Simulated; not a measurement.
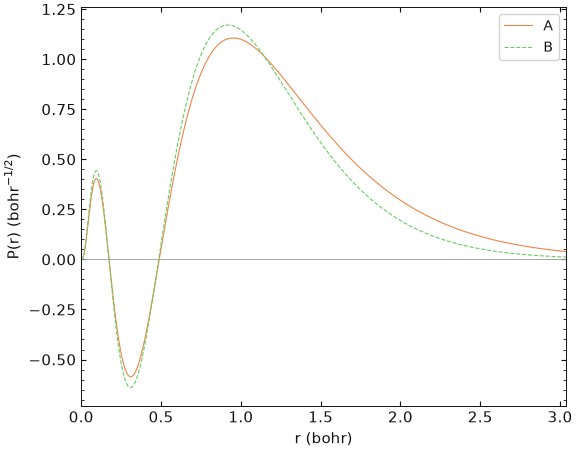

Two charge states of astatine were computed: At¹¹⁺ in [Kr] 4d10 4f14 5s1 5p6 5d7 (high spin); At⁴⁺ in [Kr] 4d10 4f14 5s2 5p5 5d10 6s2 6p2 (high spin). Theory: scalar-relativistic Kohn-Sham, PBEsol, spin-polarised, spherical densities, finite nucleus (computed with the in-house radial solver).

The plot shows P(r) = r R(r) of the 5d down orbital in both runs (large components where relativistic).

> Which curve belongs to which run?

A is At⁴⁺ in [Kr] 4d10 4f14 5s2 5p5 5d10 6s2 6p2 (high spin) (⟨r⟩ = 1.08 bohr, eigenvalue −87.1 eV); B is At¹¹⁺ in [Kr] 4d10 4f14 5s1 5p6 5d7 (high spin) (⟨r⟩ = 1.00 bohr, eigenvalue −205.5 eV). Fewer electrons screen less, so the orbital shrinks.

Of two timed runs behind this, the shorter needed 0.33 s of wall time and the longer 0.38 s, on one thread (processor not recorded).
